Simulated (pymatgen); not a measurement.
# RbFeMo₂O₈: powder lines when the lattice is scaled

RbFeMo₂O₈ in the trigonal space group P3̄m1, a = 5.788 Å and c = 7.877 Å (computed by DFT). Kinematic patterns for X-rays of 1 Å, computed for this cell and for copies with all axes scaled by +1.0 % and +2.0 %.

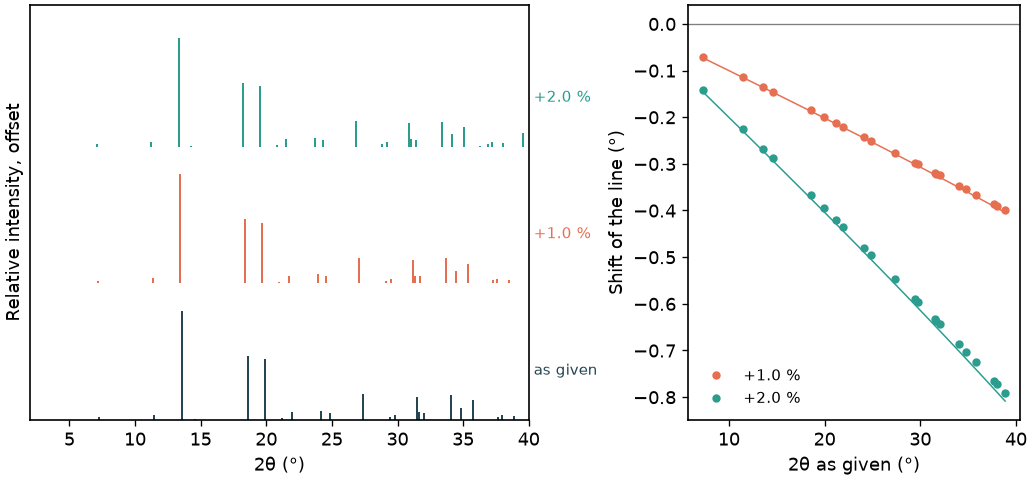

When every axis grows by 2.0 %, (001) at 7.28° moves by −0.14° and (105) at 38.86° by −0.79°. Differentiating Bragg's law gives Δ(2θ) = −2 tan θ · Δd/d (the curves on the right), so the same strain shifts lines at high angles most. That's why lattice constants are best taken from them. Whether RbFeMo₂O₈ takes this structure at room conditions isn't tested here.

Measured cost of the runs behind these results (pymatgen, X-ray powder pattern, RbFeMo2O8): 3 runs, 1.3 s each, on 1 thread of Arm Neoverse V2, shared host.
